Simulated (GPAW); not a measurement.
## Cost against accuracy in the optics of CoBiS3 (model structure)

Settings are changed, step by step, from a base run on CoBiS3 (model structure). The structure is a model built here, which may or may not match a known phase. It was built so: All O replaced by S in the P4mm structure of CoBiO3. The cell given below was relaxed beforehand with the unnamed code.

Main program and level: GPAW 26.7.0; DFT, RPBE, plane-wave PAW (GPAW data sets), scalar-relativistic, RPA, optical limit.

### Step 1. The starting structure

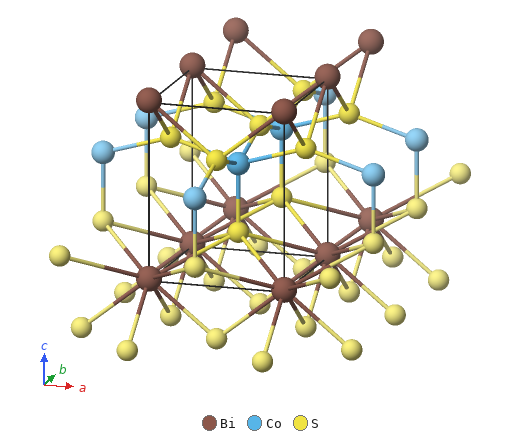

The starting structure, seen slightly off an axis (bismuth brown, cobalt blue, sulfur yellow). 1×2×1 cells are drawn. Some periodic images of atoms are drawn too.

### Step 2. Ground state

First the ground state: is it a metal or has it a gap?

This step: DFT, RPBE, plane-wave PAW (GPAW data sets), scalar-relativistic, ground state (GPAW 26.7.0).

Input file gs.py:

```python
from ase import Atoms
from ase.dft.bandgap import bandgap
from gpaw import GPAW, PW, FermiDirac

atoms = Atoms(['Bi', 'Co', 'S', 'S', 'S'],
              cell=[[4.35561281, 0.00000000, 0.00000000],
                    [0.00000000, 4.35561281, 0.00000000],
                    [0.00000000, 0.00000000, 5.66214055]],
              scaled_positions=[[1.00000000, 0.00000000, 0.01325513],
                                [0.50000000, 0.50000000, 0.59203062],
                                [0.00000000, 0.50000000, 0.70802175],
                                [0.50000000, 0.50000000, 0.20717470],
                                [0.50000000, 0.00000000, 0.70802175]],
              pbc=[True, True, True])
atoms.set_initial_magnetic_moments([0.0, 2.0, 0.0, 0.0, 0.0])
atoms.calc = GPAW(mode=PW(400), xc='RPBE', kpts={'size': (5, 5, 4), 'gamma': True},
                  occupations=FermiDirac(0.05), maxiter=150, txt='gs.txt')
print('energy (eV)', atoms.get_potential_energy())
print('Fermi level (eV)', atoms.calc.get_fermi_level())
print('valence electrons', atoms.calc.get_number_of_electrons())
print('gap (eV)', bandgap(atoms.calc, output=None)[0])
print('direct gap (eV)', bandgap(atoms.calc, direct=True, output=None)[0])
print('moments', atoms.get_magnetic_moments().round(3).tolist())
atoms.calc.write('gs.gpw')
```

The run is started by

```bash
> OMP_NUM_THREADS=1 python gs.py
```

Numbers of over 12 decimals in the logs are rounded to 6 here.

The log of the run:

```text
__  _  _
 | _ |_)|_||  |
 |__||  | ||/\| - 26.7.0

Versions:
  Python: 3.12.14
  ASE:    3.29.0
  Numpy:  2.5.5
  Scipy:  1.18.1
  Libxc:  7.0.0

Input parameters:
  mode=PW(ecut=400.0),
  kpts=MonkhorstPack(size=(5, 5, 4), gamma=True),
  maxiter=150,
  occupations=Occupations(name='fermi-dirac', width=0.05, fixmagmom=False),
  xc=XC(name='RPBE')

Diagonalizing LCAO Hamiltonian
Converting LCAO to pw mode
[...]
|         14 |         3.390 |     1.000 |         3.454 |     1.000 |
[...]
|         28 |        13.293 |     0.000 |        13.294 |     0.000 |
|         29 |        13.307 |     0.000 |        13.326 |     0.000 |

No gap
No difference between direct/indirect transitions

--- standard output ---
energy (eV) -23.600018
Fermi level (eV) 5.988918
valence electrons 42.0
gap (eV) 0.0
direct gap (eV) 0.0
moments [0.0, 0.121, 0.006, 0.011, 0.006]
[key lines of the parts left out:]
Converged in 25 steps
Free energy:     -23.617844
dipole moment: (-30.907419, -30.907419, -20.738003)  # |e|*Ang
```

It took 90 s on 1 thread of Arm Neoverse V2, shared host; peak memory 0.2 GiB.

Numbers from this step:

```
energy       : -23.60 eV
Fermi energy : 5.989 eV
electrons    : 42
site moments : 0, 0.121, 0.006, 0.011, 0.006 μB
```

There are states at the Fermi level within the smearing, so the occupations stay smeared and the carriers get a Drude term.

### Step 3. Bands for the response

The response needs many more empty bands than the density does.

This step: DFT, RPBE, plane-wave PAW (GPAW data sets), scalar-relativistic, bands at fixed density (GPAW 26.7.0).

Input file nscf.py:

```python
from ase.dft.bandgap import bandgap
from gpaw import GPAW, FermiDirac

calc = GPAW('gs.gpw').fixed_density(kpts={'size': (8, 8, 6), 'gamma': True}, nbands=46, convergence={'bands': 40},
                                    occupations=FermiDirac(0.05), txt='nscf.txt')
print('gap (eV)', bandgap(calc, output=None)[0])
print('direct gap (eV)', bandgap(calc, direct=True, output=None)[0])
calc.write('full.gpw', mode='all')
```

The run is started by

```bash
> OMP_NUM_THREADS=1 python nscf.py
```

The log of the run:

```text
Diagonalizing LCAO Hamiltonian
Converting LCAO to pw mode
convergence criteria:
- Maximum integral of absolute [eigenst]ate change: 4e-08 eV^2 / valence electron
maximum number of iterations: 150

SCF iterations
|iter     |      energy | eigst |  dens |  magmom |
|iter:   1||             | +2.72 |       |  +0.1705|
|iter:   2||             | +1.54 |       |  +0.1705|
|iter:   3||             | +0.73 |       |  +0.1705|
[...]
|iter:  14||             | -6.96 |       |  +0.1705|
|iter:  15||             | -7.38 |       |  +0.1705|
|iter:  16||             | -7.79c|       |  +0.1705|
SCF steps: 16
  __  _  _
 | _ |_)|_||  |
 |__||  | ||/\| - 26.7.0

Versions:
  Python: 3.12.14
  ASE:    3.29.0
  Numpy:  2.5.5
  Scipy:  1.18.1
  Libxc:  7.0.0

Input parameters:
  mode=PW(ecut=400.0),
  convergence={'bands': 40},
  gpts=array([21, 21, 27]),
  kpts=MonkhorstPack(size=(8, 8, 6), gamma=True),
  maxiter=150,
  nbands=46,
  occupations=Occupations(name='fermi-dirac', width=0.05, fixmagmom=False),
  parallel={},
  xc=XC(name='RPBE')

--- standard output ---
gap (eV) 0.0
direct gap (eV) 0.0
```

It took 4.2 min on 1 thread; peak memory 0.38 GiB.

### Step 4. Dielectric function, RPA

Transitions between filled and empty bands, summed over the zone, give the optical response, so mesh, band count and broadening shape it.

The induced potential is part of this response.

This step: DFT, RPBE, plane-wave PAW (GPAW data sets), scalar-relativistic, RPA, optical limit (GPAW 26.7.0).

Input file df.py:

```python
from gpaw.response.df import DielectricFunction

df = DielectricFunction('full.gpw', frequencies={'type': 'nonlinear', 'domega0': 0.03, 'omega2': 8},
                        ecut=50,
                        eta=0.15,
                        nbands=40,
                        rate=0.2,
                        txt='df.txt')
for direction in ['x', 'z']:
    df.get_dielectric_function(xc='RPA', direction=direction, filename=f'df_{direction}.csv')
```

The run is started by

```bash
> OMP_NUM_THREADS=1 python df.py
```

The log of the run:

```text
Using integrator: PointIntegrator
NonLinearFrequencyDescriptor(from 0.000 to 38.041 eV, 428 points)
Nonperiodic BCs:  [False False False]
Using integrator: PointIntegrator
NonLinearFrequencyDescriptor(from 0.000 to 38.041 eV, 428 points)
Nonperiodic BCs:  [False False False]
Using integrator: PointIntegrator

Calculating chi0 body with:
    Ground state adapter containing:
    Number of spins: 2
    Number of kpoints: 384
    Number of irreducible kpoints: 60
    Number of completely occupied states: 19
    Number of partially occupied states: 24

[...]
Integral kind: spectral function wings

Calculating drude chi0 with:
    Number of frequency points:428
    Plasma frequency decay rate: 0.2 eV

    Ground state adapter containing:
    Number of spins: 2
    Number of kpoints: 384
    Number of irreducible kpoints: 60
    Number of completely occupied states: 19
    Number of partially occupied states: 24

Symmetries of q_c:
    Direct symmetries (Uq -> q): 8
    Indirect symmetries (TUq -> q): 8
In total 16 allowed symmetries.

60 groups of equivalent kpoints. 84.375% reduction.

Integral kind: intraband
Plasma frequency:
[[2.9 +0.j 0.  +0.j 0.  +0.j]
 [0.  +0.j 2.9 +0.j 0.  +0.j]
 [0.  +0.j 0.  +0.j 2.81-0.j]]
```

Run time: 39 s. Hardware: 1 thread; peak memory 0.46 GiB.

The Im ε has structure finer than the step of the table below, so its rows give means over 1 eV, whole bins alone (the curve runs from 0.619 to 12.2 eV). Peaks (eV: height): E ∥ x 2.6: 16.6; E ∥ z 3.3: 10.9, 9.3: 4.40.

Sum at mesh points, not converged in k. Im ε against photon energy; means over each step:

```csv
photon energy (eV),E ∥ x,E ∥ z
2,12.0,6.11
3,15.0,8.69
4,9.26,7.65
5,5.92,4.11
6,3.15,2.50
7,2.45,3.02
8,2.97,3.25
9,3.00,3.94
10,2.57,3.16
11,2.17,2.38
```

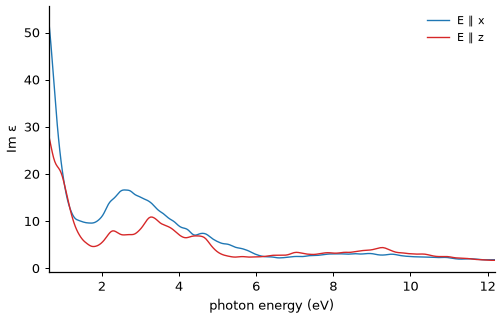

Im ε, plotted against photon energy.

### Step 5. Tetrahedron sum

Another way to do the sum over the zone.

Edit df.py of step 4 so:

```diff
@@ -6,5 +6,6 @@
                         nbands=40,
+                        integrationmode='tetrahedron integration',
                         rate=0.2,
                         txt='df.txt')
-for direction in ['x', 'z']:
+for direction in ['x']:
     df.get_dielectric_function(xc='RPA', direction=direction, filename=f'df_{direction}.csv')
```

The run is started by

```bash
> OMP_NUM_THREADS=1 python df.py
```

The log of the run:

```text
Using integrator: TetrahedronIntegrator
NonLinearFrequencyDescriptor(from 0.000 to 38.041 eV, 428 points)
Nonperiodic BCs:  [False False False]
Using integrator: TetrahedronIntegrator
NonLinearFrequencyDescriptor(from 0.000 to 38.041 eV, 428 points)
Nonperiodic BCs:  [False False False]
Using integrator: TetrahedronIntegrator

Calculating chi0 body with:
    Ground state adapter containing:
    Number of spins: 2
    Number of kpoints: 384
    Number of irreducible kpoints: 60
    Number of completely occupied states: 19
    Number of partially occupied states: 24

[...]
In total 16 allowed symmetries.

60 groups of equivalent kpoints. 84.375% reduction.

Calculating drude chi0 with:
    Number of frequency points:428
    Plasma frequency decay rate: 0.2 eV

    Ground state adapter containing:
    Number of spins: 2
    Number of kpoints: 384
    Number of irreducible kpoints: 60
    Number of completely occupied states: 19
    Number of partially occupied states: 24

Symmetries of q_c:
    Direct symmetries (Uq -> q): 8
    Indirect symmetries (TUq -> q): 8
In total 16 allowed symmetries.

60 groups of equivalent kpoints. 84.375% reduction.

Plasma frequency:
[[2.65+0.j 0.  +0.j 0.  +0.j]
 [0.  +0.j 2.65+0.j 0.  +0.j]
 [0.  -0.j 0.  +0.j 2.47+0.j]]
```

It took 46 s on 1 thread; peak memory 0.46 GiB.

The tetrahedron sum gives smoother curves; where it departs from the point sum, at least one of the two isn't converged on this mesh.

The runs together. Im ε against photon energy; read off at these points:

| photon energy (eV) | base run | tetrahedron sum |
| --- | --- | --- |
| 1.00 | 19.4 | 28.2 |
| 1.50 | 9.86 | 10.6 |
| 2.00 | 11.0 | 11.6 |
| 2.50 | 16.4 | 16.0 |
| 2.59 | 16.6 | 16.7 |
| 2.70 | 16.5 | 17.1 |
| 3.00 | 15.1 | 15.7 |
| 3.50 | 12.1 | 11.7 |
| 4.00 | 9.00 | 9.16 |
| 4.50 | 7.21 | 7.45 |
| 5.00 | 5.66 | 5.82 |
| 5.50 | 4.39 | 4.45 |
| 6.00 | 2.94 | 3.08 |
| 6.50 | 2.29 | 2.39 |
| 7.00 | 2.50 | 2.67 |
| 7.50 | 2.70 | 2.75 |
| 8.00 | 3.05 | 2.83 |
| 8.50 | 3.07 | 3.03 |
| 9.00 | 3.10 | 3.10 |
| 9.50 | 2.98 | 2.93 |
| 10.00 | 2.49 | 2.56 |
| 10.50 | 2.36 | 2.34 |
| 11.00 | 2.24 | 2.28 |
| 11.50 | 2.02 | 2.04 |
| 12.00 | 1.81 | 1.82 |

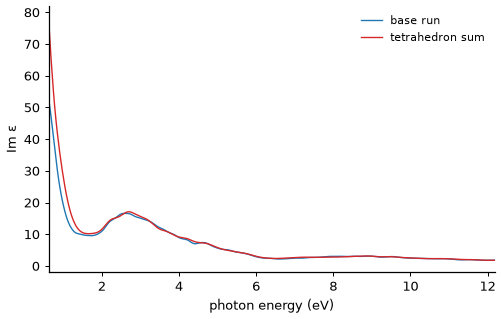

Im ε, plotted against photon energy.

### Step 6. Broadening, 0.02 eV

The broadening is typed; it stands in for lifetimes and for the finite mesh, and it sets peak heights.

Edit df.py of step 5 so:

```diff
@@ -4,5 +4,4 @@
                         ecut=50,
-                        eta=0.15,
+                        eta=0.02,
                         nbands=40,
-                        integrationmode='tetrahedron integration',
                         rate=0.2,
```

The run is started by

```bash
> OMP_NUM_THREADS=1 python df.py
```

The log of the run:

```text
Using integrator: PointIntegrator
NonLinearFrequencyDescriptor(from 0.000 to 38.041 eV, 428 points)
Nonperiodic BCs:  [False False False]
Using integrator: PointIntegrator
NonLinearFrequencyDescriptor(from 0.000 to 38.041 eV, 428 points)
Nonperiodic BCs:  [False False False]
Using integrator: PointIntegrator

Calculating chi0 body with:
    Ground state adapter containing:
    Number of spins: 2
    Number of kpoints: 384
    Number of irreducible kpoints: 60
    Number of completely occupied states: 19
    Number of partially occupied states: 24

[...]
Integral kind: spectral function wings

Calculating drude chi0 with:
    Number of frequency points:428
    Plasma frequency decay rate: 0.2 eV

    Ground state adapter containing:
    Number of spins: 2
    Number of kpoints: 384
    Number of irreducible kpoints: 60
    Number of completely occupied states: 19
    Number of partially occupied states: 24

Symmetries of q_c:
    Direct symmetries (Uq -> q): 8
    Indirect symmetries (TUq -> q): 8
In total 16 allowed symmetries.

60 groups of equivalent kpoints. 84.375% reduction.

Integral kind: intraband
Plasma frequency:
[[2.9 +0.j 0.  +0.j 0.  +0.j]
 [0.  +0.j 2.9 +0.j 0.  +0.j]
 [0.  +0.j 0.  +0.j 2.81-0.j]]
```

Elapsed: 38 s, on 1 thread; peak memory 0.46 GiB.

The runs together. The Im ε by photon energy; read off at these points:

```
photon energy (eV)  base run  broadening, 0.02 eV
               0.7      45.5                 57.6
               1.0      19.4                 16.2
               2.0      11.0                 9.45
               2.6      16.6                 18.3
               3.0      15.1                 16.5
               4.0      9.00                 7.89
               5.0      5.66                 5.41
               6.0      2.94                 2.56
               7.0      2.50                 2.61
               8.0      3.05                 3.12
               9.0      3.10                 3.48
              10.0      2.49                 2.47
              11.0      2.24                 2.41
              12.0      1.81                 1.78
```

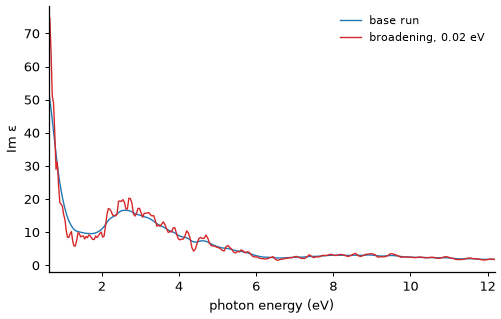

Im ε against photon energy.

The Im ε (base run) has a distinct peak at 2.59 eV. 

### Step 7. Coarser mesh, 4×4×4

A change of the response mesh tests the sum over the zone.

This step: DFT, RPBE, plane-wave PAW (GPAW data sets), scalar-relativistic, bands at fixed density (GPAW 26.7.0).

Edit nscf.py of step 3 so:

```diff
@@ -3,3 +3,3 @@
 
-calc = GPAW('gs.gpw').fixed_density(kpts={'size': (8, 8, 6), 'gamma': True}, nbands=46, convergence={'bands': 40},
+calc = GPAW('gs.gpw').fixed_density(kpts={'size': (4, 4, 4), 'gamma': True}, nbands=46, convergence={'bands': 40},
                                     occupations=FermiDirac(0.05), txt='nscf.txt')
```

The run is started by

```bash
> OMP_NUM_THREADS=1 python nscf.py
```

The log of the run:

```text
Diagonalizing LCAO Hamiltonian
Converting LCAO to pw mode
convergence criteria:
- Maximum integral of absolute [eigenst]ate change: 4e-08 eV^2 / valence electron
maximum number of iterations: 150

SCF iterations
|iter     |      energy | eigst |  dens |  magmom |
|iter:   1||             | +2.72 |       |  +0.1705|
|iter:   2||             | +1.53 |       |  +0.1705|
|iter:   3||             | +0.74 |       |  +0.1705|
[...]
|iter:  13||             | -6.38 |       |  +0.1705|
|iter:  14||             | -7.02 |       |  +0.1705|
|iter:  15||             | -7.41c|       |  +0.1705|
SCF steps: 15
  __  _  _
 | _ |_)|_||  |
 |__||  | ||/\| - 26.7.0

Versions:
  Python: 3.12.14
  ASE:    3.29.0
  Numpy:  2.5.5
  Scipy:  1.18.1
  Libxc:  7.0.0

Input parameters:
  mode=PW(ecut=400.0),
  convergence={'bands': 40},
  gpts=array([21, 21, 27]),
  kpts=MonkhorstPack(size=(4, 4, 4), gamma=True),
  maxiter=150,
  nbands=46,
  occupations=Occupations(name='fermi-dirac', width=0.05, fixmagmom=False),
  parallel={},
  xc=XC(name='RPBE')

--- standard output ---
gap (eV) 0.0
direct gap (eV) 0.0
```

Wall time 74 s (1 thread); peak memory 0.23 GiB.

### Step 8. Dielectric function on the coarser mesh, 4×4×4

This step: DFT, RPBE, plane-wave PAW (GPAW data sets), scalar-relativistic, RPA, optical limit (GPAW 26.7.0).

Edit df.py of step 6 so:

```diff
@@ -4,3 +4,3 @@
                         ecut=50,
-                        eta=0.02,
+                        eta=0.15,
                         nbands=40,
```

The run is started by

```bash
> OMP_NUM_THREADS=1 python df.py
```

The log of the run:

```text
Using integrator: PointIntegrator
NonLinearFrequencyDescriptor(from 0.000 to 38.041 eV, 428 points)
Nonperiodic BCs:  [False False False]
Using integrator: PointIntegrator
NonLinearFrequencyDescriptor(from 0.000 to 38.041 eV, 428 points)
Nonperiodic BCs:  [False False False]
Using integrator: PointIntegrator

Calculating chi0 body with:
    Ground state adapter containing:
    Number of spins: 2
    Number of kpoints: 64
    Number of irreducible kpoints: 18
    Number of completely occupied states: 18
    Number of partially occupied states: 24

[...]
Integral kind: spectral function wings

Calculating drude chi0 with:
    Number of frequency points:428
    Plasma frequency decay rate: 0.2 eV

    Ground state adapter containing:
    Number of spins: 2
    Number of kpoints: 64
    Number of irreducible kpoints: 18
    Number of completely occupied states: 18
    Number of partially occupied states: 24

Symmetries of q_c:
    Direct symmetries (Uq -> q): 8
    Indirect symmetries (TUq -> q): 8
In total 16 allowed symmetries.

18 groups of equivalent kpoints. 71.875% reduction.

Integral kind: intraband
Plasma frequency:
[[1.83-0.j 0.  +0.j 0.  -0.j]
 [0.  +0.j 1.83-0.j 0.  +0.j]
 [0.  -0.j 0.  +0.j 2.25-0.j]]
```

Run time: 14 s. Hardware: 1 thread; peak memory 0.44 GiB.

The sum runs over mesh points 0.36 Å⁻¹ apart with no interpolation, so peaks are partly noise of the mesh, and the Drude plasma energy, a sum over the Fermi surface, isn't converged.

The runs together. Im ε against photon energy; read off at these points:

| photon energy (eV) | base run | dielectric function on the coarser mesh, 4×4×4 |
| --- | --- | --- |
| 1.0 | 19.4 | 24.5 |
| 2.0 | 11.0 | 13.7 |
| 2.6 | 16.6 | 18.8 |
| 3.0 | 15.1 | 16.3 |
| 4.0 | 9.00 | 9.45 |
| 5.0 | 5.66 | 5.60 |
| 6.0 | 2.94 | 2.99 |
| 7.0 | 2.50 | 2.16 |
| 8.0 | 3.05 | 2.56 |
| 9.0 | 3.10 | 3.30 |
| 10.0 | 2.49 | 2.18 |
| 11.0 | 2.24 | 1.96 |
| 12.0 | 1.81 | 1.83 |

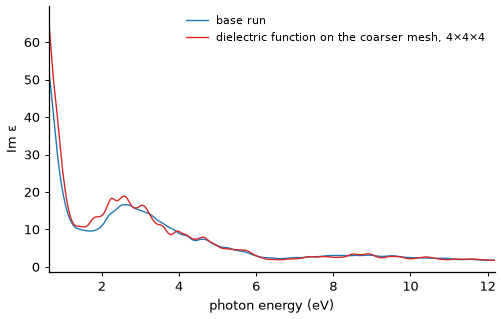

Im ε against photon energy.

### Step 9. Outcome

**Reading.** The carriers' damping of 0.2 eV is typed, not computed; it shapes the response at the lowest energies. Spin-orbit coupling is left out although heavy atoms are present. The magnetic state comes from one start and need not be the lowest. The curves end at 12 eV, about where the summed bands run out. In this version of GPAW the matrix elements of the optical limit are incomplete, which can lower ε − 1 by up to a tenth where first-row anions or d states rule, and shift it by more in d metals. GPAW's carrier term has the form −ωp²/(ω + i·rate)², which damps like twice the rate and fails at low energy, so the curves leave the lowest energies out. In the base run the sum runs over mesh points 0.18 Å⁻¹ apart with no interpolation, so peaks are partly noise of the mesh, and the Drude plasma energy, a sum over the Fermi surface, isn't converged. Besides steps told in other documents, this task had 1 step that the program refused or didn't finish; those not told in a step above aren't shown.

[Machine, clock and banner lines and Python warnings are left out of the logs.]

[Logs are printed without paths, hosts, clocks, repeated set-up lines and the standing remarks that a program may print on its own settings, such as how far it seeks lower states.]

[Hosts, paths, dates, database ids (printed as entryN), source tags and the programs' standing remarks are cut or masked in the printed files.]
